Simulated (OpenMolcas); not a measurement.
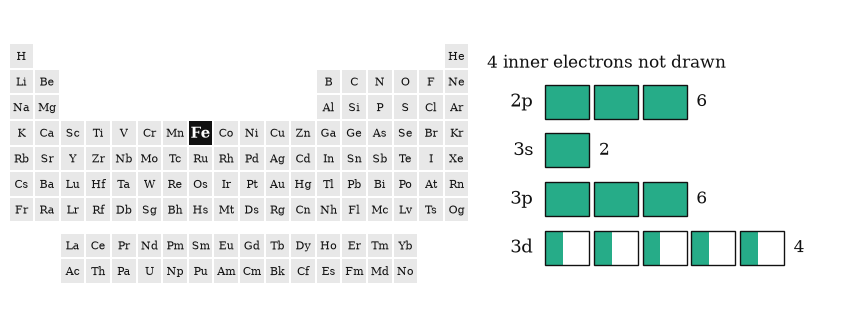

Fig. 1: Left, the place of iron in the periodic table; right, the outer shells of the leading configuration of the lowest level: a box for each of the 2l + 1 orbitals, shaded by the share of the shell that is filled, with the electron count at the right.

Fe⁴⁺: multiconfigurational calculation

- system: Fe⁴⁺, among 6 point charges of −2 e at 1.68 Å, tetragonal octahedron (D4h), axial distortion 0.92, whose field is part of the energies.
- method: state-averaged SS-CASPT2, IPEA shift 0.25, imaginary shift 0.1 hartree, closed shells 3s 3p correlated, active space 4 electrons in the shell 3d, basis ANO-RCC-VDZP, DKH2 scalar Hamiltonian, spin-orbit coupling by RASSI with atomic mean-field integrals (OpenMolcas)

### The input
```
&GATEWAY
Coord
1

Fe 0.0 0.0 0.0
Basis=ANO-RCC-VDZP
Group=XYZ
NoMove
AngMom=0.0 0.0 0.0
AMFI
XField
3 Angstrom 0
1.680000 0.000000 0.000000 -2.000000
0.000000 1.680000 0.000000 -2.000000
0.000000 0.000000 1.545600 -2.000000
&SEWARD
&RASSCF
FileOrb=start.orb
Symmetry=1
Spin=5
nActEl=4 0 0
Inactive=3 6
Ras2=5 0
CIRoot=5 5 1
SDav=5
CIMx=300
Iter=120 100
PrWF=0.3
OrbListing=Nothing
MaxOrb=0
>>> COPY $Project.JobIph JOB001
&RASSCF
FileOrb=start.orb
Symmetry=1
Spin=3
nActEl=4 0 0
Inactive=3 6
Ras2=5 0
CIRoot=45 45 1
SDav=45
CIMx=300
Iter=120 100
PrWF=0.3
OrbListing=Nothing
MaxOrb=0
>>> COPY $Project.JobIph JOB002
&RASSCF
FileOrb=start.orb
Symmetry=1
Spin=1
nActEl=4 0 0
Inactive=3 6
Ras2=5 0
CIRoot=50 50 1
SDav=50
CIMx=300
Iter=120 100
PrWF=0.3
OrbListing=Nothing
MaxOrb=0
>>> COPY $Project.JobIph JOB003
&RASSI
NrOfJobIphs=3 5 45 50
1 2 3 4 5
1 2 3 4 5 6 7 8 9 10 11 12 13 14 15 16 17 18 19 20 21 22 23 24 25 26 27
28 29 30 31 32 33 34 35 36 37 38 39 40 41 42 43 44 45
1 2 3 4 5 6 7 8 9 10 11 12 13 14 15 16 17 18 19 20 21 22 23 24 25 26 27
28 29 30 31 32 33 34 35 36 37 38 39 40 41 42 43 44 45 46 47 48 49 50
IphNames
JOB001
JOB002
JOB003
EJob
SpinOrbit
DIPRint=1.0
SOCoupling=1000.0
Subsets=2
Property=9
'ANGMOM' 1 'ANGMOM' 2 'ANGMOM' 3 'MLTPL  1' 1 'MLTPL  1' 2 'MLTPL  1' 3
'AMFI' 1 'AMFI' 2 'AMFI' 3
SOProperty=3
'ANGMOM' 1 'ANGMOM' 2 'ANGMOM' 3
>>> COPY JOB001 $Project.JobIph
&CASPT2
Multistate=5 1 2 3 4 5
NoMult
Frozen=2 3
IPEA=0.25
Imaginary=0.1
MaxIter=60
WThr=0.0 0.3 0.05
PrWF=0.5
NoMix
>>> COPY JOB002 $Project.JobIph
&CASPT2
Multistate=45 1 2 3 4 5 6 7 8 9 10 11 12 13 14 15 16 17 18 19 20 21 22
23 24 25 26 27 28 29 30 31 32 33 34 35 36 37 38 39 40 41 42 43 44 45
NoMult
Frozen=2 3
IPEA=0.25
Imaginary=0.1
MaxIter=60
WThr=0.0 0.3 0.05
PrWF=0.5
NoMix
>>> COPY JOB003 $Project.JobIph
&CASPT2
Multistate=50 1 2 3 4 5 6 7 8 9 10 11 12 13 14 15 16 17 18 19 20 21 22
23 24 25 26 27 28 29 30 31 32 33 34 35 36 37 38 39 40 41 42 43 44 45 46
47 48 49 50
NoMult
Frozen=2 3
IPEA=0.25
Imaginary=0.1
MaxIter=60
WThr=0.0 0.3 0.05
PrWF=0.5
NoMix
```

The file start.orb holds starting orbitals from an earlier step. A driver script formed the levels outside the program, from RASSI's spin-orbit matrix and the CASPT2 energies (for multi-state variants, the effective Hamiltonian), averaged over the components of each term or state. The log and the time are those of the CASPT2 step.

Hardware: 1 thread of Intel Xeon (Granite Rapids), 128 GiB of memory available, shared host.

Launched with:
```bash
OMP_NUM_THREADS=1 MOLCAS_MEM=1689 MOLCAS_PROJECT=a pymolcas a.inp > a.log  # once for each step of the input, in one work folder
```

### Log (extracts)
```
--- CASPT2 ---
Orbital specifications:
      -----------------------

      Symmetry species                           1   2
                                                ag  au
      Frozen orbitals                            2   3
      Inactive orbitals                          1   3
      Active orbitals                            5   0
      Secondary orbitals                         7  13
      Deleted orbitals                           0   0
      Number of basis functions                 15  19
Type of calculation                        SS-CASPT2
      Fock operator                              state-specific
      IPEA shift                                 0.25
      Real shift                                 0.00
      Imaginary shift                            0.10
      The input orbitals will be transformed to quasi-canonical
Reference energy:       -1283.0888219912
      E2 (Non-variational):      -0.2328473184
      Shift correction:          -0.0000523922
      E2 (Variational):          -0.2328997106
      Total energy:           -1283.3217217018
      Residual norm:              0.0000003071
      Reference weight:           0.96815
      Contributions to the CASPT2 correlation energy
      Active & Virtual Only:         -0.0260181884
      One Inactive Excited:          -0.1153680137
      Two Inactive Excited:          -0.0914611163
Reference energy:       -1283.0678061333
      E2 (Non-variational):      -0.2326201473
      Shift correction:          -0.0000520671
      E2 (Variational):          -0.2326722144
      Total energy:           -1283.3004783477
      Residual norm:              0.0000000472
      Reference weight:           0.96820
      Contributions to the CASPT2 correlation energy
      Active & Virtual Only:         -0.0257885812
      One Inactive Excited:          -0.1153287091
      Two Inactive Excited:          -0.0915028570
::    CASPT2 Root  1     Total energy:  -1283.32172170
::    CASPT2 Root  2     Total energy:  -1283.30047835
::    CASPT2 Root  3     Total energy:  -1283.28766545
::    CASPT2 Root  4     Total energy:  -1283.28766545
::    CASPT2 Root  5     Total energy:  -1283.27619976
--- CASPT2 ---
Orbital specifications:
      -----------------------

      Symmetry species                           1   2
                                                ag  au
      Frozen orbitals                            2   3
      Inactive orbitals                          1   3
      Active orbitals                            5   0
      Secondary orbitals                         7  13
      Deleted orbitals                           0   0
      Number of basis functions                 15  19
Type of calculation                        SS-CASPT2
      Fock operator                              state-specific
      IPEA shift                                 0.25
      Real shift                                 0.00
      Imaginary shift                            0.10
      The input orbitals will be transformed to quasi-canonical
Reference energy:       -1282.9759112913
      E2 (Non-variational):      -0.2358208392
      Shift correction:          -0.0000579012
      E2 (Variational):          -0.2358787403
      Total energy:           -1283.2117900317
      Residual norm:              0.0000001465
      Reference weight:           0.96748
      Contributions to the CASPT2 correlation energy
      Active & Virtual Only:         -0.0274935145
      One Inactive Excited:          -0.1174332669
      Two Inactive Excited:          -0.0908940578
Reference energy:       -1282.9694588081
      E2 (Non-variational):      -0.2353867662
      Shift correction:          -0.0000582990
      E2 (Variational):          -0.2354450653
      Total energy:           -1283.2049038734
      Residual norm:              0.0000000124
      Reference weight:           0.96741
      Contributions to the CASPT2 correlation energy
      Active & Virtual Only:         -0.0268402577
      One Inactive Excited:          -0.1190547258
      Two Inactive Excited:          -0.0894917827
::    CASPT2 Root  1     Total energy:  -1283.21179003
::    CASPT2 Root  2     Total energy:  -1283.20490387
::    CASPT2 Root  3     Total energy:  -1283.20490387
::    CASPT2 Root  4     Total energy:  -1283.19687749
::    CASPT2 Root  5     Total energy:  -1283.18909817
::    CASPT2 Root  6     Total energy:  -1283.19038356
::    CASPT2 Root  7     Total energy:  -1283.19188309
::    CASPT2 Root  8     Total energy:  -1283.19188309
::    CASPT2 Root  9     Total energy:  -1283.18724356
::    CASPT2 Root 10     Total energy:  -1283.18337069
::    CASPT2 Root 11     Total energy:  -1283.18337070
::    CASPT2 Root 12     Total energy:  -1283.17991093
::    CASPT2 Root 13     Total energy:  -1283.17396667
::    CASPT2 Root 14     Total energy:  -1283.16581260
::    CASPT2 Root 15     Total energy:  -1283.16581261
::    CASPT2 Root 16     Total energy:  -1283.16195211
::    CASPT2 Root 17     Total energy:  -1283.16252675
::    CASPT2 Root 18     Total energy:  -1283.16252675
::    CASPT2 Root 19     Total energy:  -1283.15251685
::    CASPT2 Root 20     Total energy:  -1283.15544416
::    CASPT2 Root 21     Total energy:  -1283.15625296
::    CASPT2 Root 22     Total energy:  -1283.15055880
::    CASPT2 Root 23     Total energy:  -1283.15055879
::    CASPT2 Root 24     Total energy:  -1283.15242251
::    CASPT2 Root 25     Total energy:  -1283.13944017
::    CASPT2 Root 26     Total energy:  -1283.13944017
::    CASPT2 Root 27     Total energy:  -1283.13600792
::    CASPT2 Root 28     Total energy:  -1283.12736231
::    CASPT2 Root 29     Total energy:  -1283.12763640
::    CASPT2 Root 30     Total energy:  -1283.12763639
--- CASPT2 ---
Orbital specifications:
      -----------------------

      Symmetry species                           1   2
                                                ag  au
      Frozen orbitals                            2   3
      Inactive orbitals                          1   3
      Active orbitals                            5   0
      Secondary orbitals                         7  13
      Deleted orbitals                           0   0
      Number of basis functions                 15  19
Type of calculation                        SS-CASPT2
      Fock operator                              state-specific
      IPEA shift                                 0.25
      Real shift                                 0.00
      Imaginary shift                            0.10
      The input orbitals will be transformed to quasi-canonical
Reference energy:       -1282.9164498514
      E2 (Non-variational):      -0.2395152523
      Shift correction:          -0.0000642840
      E2 (Variational):          -0.2395795363
      Total energy:           -1283.1560293877
      Residual norm:              0.0000003924
      Reference weight:           0.96646
      Contributions to the CASPT2 correlation energy
      Active & Virtual Only:         -0.0264758280
      One Inactive Excited:          -0.1252605036
      Two Inactive Excited:          -0.0877789206
Reference energy:       -1282.9144090358
      E2 (Non-variational):      -0.2376379108
      Shift correction:          -0.0000599355
      E2 (Variational):          -0.2376978463
      Total energy:           -1283.1521068821
      Residual norm:              0.0000005276
      Reference weight:           0.96669
      Contributions to the CASPT2 correlation energy
      Active & Virtual Only:         -0.0252860378
      One Inactive Excited:          -0.1276946216
      Two Inactive Excited:          -0.0846572514
::    CASPT2 Root  1     Total energy:  -1283.15602939
::    CASPT2 Root  2     Total energy:  -1283.15210688
::    CASPT2 Root  3     Total energy:  -1283.14893998
::    CASPT2 Root  4     Total energy:  -1283.14893999
::    CASPT2 Root  5     Total energy:  -1283.14293450
::    CASPT2 Root  6     Total energy:  -1283.14332455
::    CASPT2 Root  7     Total energy:  -1283.12996386
::    CASPT2 Root  8     Total energy:  -1283.14060895
::    CASPT2 Root  9     Total energy:  -1283.13113318
::    CASPT2 Root 10     Total energy:  -1283.13113318
::    CASPT2 Root 11     Total energy:  -1283.13009782
::    CASPT2 Root 12     Total energy:  -1283.13009782
::    CASPT2 Root 13     Total energy:  -1283.12732320
::    CASPT2 Root 14     Total energy:  -1283.10506396
::    CASPT2 Root 15     Total energy:  -1283.10506396
::    CASPT2 Root 16     Total energy:  -1283.11667887
::    CASPT2 Root 17     Total energy:  -1283.10061957
::    CASPT2 Root 18     Total energy:  -1283.11314852
::    CASPT2 Root 19     Total energy:  -1283.09875319
::    CASPT2 Root 20     Total energy:  -1283.09800232
::    CASPT2 Root 21     Total energy:  -1283.07983433
::    CASPT2 Root 22     Total energy:  -1283.07983430
::    CASPT2 Root 23     Total energy:  -1283.07706387
::    CASPT2 Root 24     Total energy:  -1283.08289951
::    CASPT2 Root 25     Total energy:  -1283.06524470
::    CASPT2 Root 26     Total energy:  -1283.06366143
::    CASPT2 Root 27     Total energy:  -1283.06366143
::    CASPT2 Root 28     Total energy:  -1283.05768010
::    CASPT2 Root 29     Total energy:  -1283.05690079
::    CASPT2 Root 30     Total energy:  -1283.05690076
```

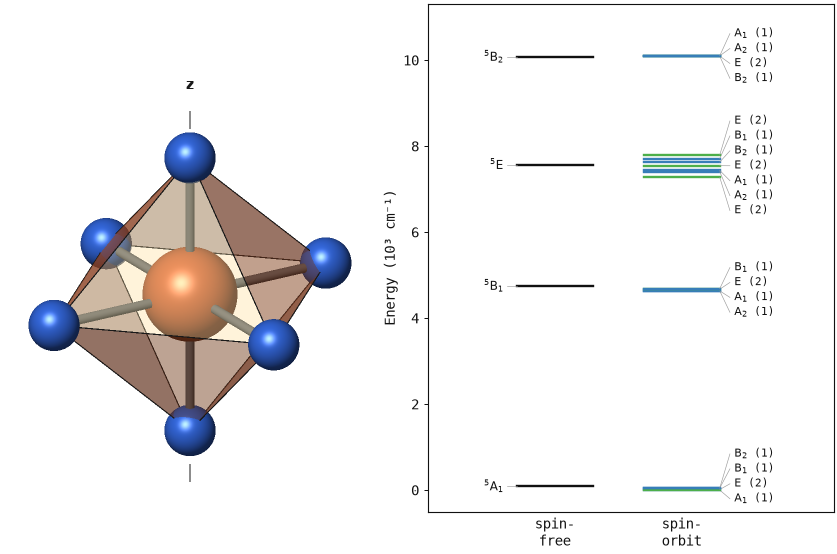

Fig. 2: Fe⁴⁺ (3d⁴) among 6 point charges of −2 e at 1.68 Å, arranged as: tetragonal octahedron (D4h), axial distortion 0.92, with its levels. Labels give the representation in O, Td, D4 or D3 as the site allows (double group for half-integer spin) where it could be assigned and, in brackets, the degeneracy; spin-free states, where drawn, share the zero of the spin-orbit levels. The ground level is A₁, non-degenerate, 100 % from states of spin multiplicity 5. The next level lies at 12 cm⁻¹ (E). The lowest spin-free state is ⁵A₁, from the free-ion D term; of the same spin there follow at 4,660 cm⁻¹ (⁵B₁), 7,470 cm⁻¹ (⁵E) and 9,990 cm⁻¹ (⁵B₂) above it.

### Results in brief

| quantity | value |
| --- | --- |
| outcome | converged |
| energy of the lowest spin-free term | −1283.32172 hartree |
| energy of the lowest spin-orbit level | −1283.32213 hartree |
| CASPT2 correlation energy | −0.2329 hartree |
| largest spread among components of a term | 0.0 cm⁻¹ |
| lowest reference weight | 0.955 |
| wall time | 3.5 s |

### Remarks

Caveats: point charges lack covalency, field too small at true ligand charges; small active space favours high spin, ground spin may be wrong.
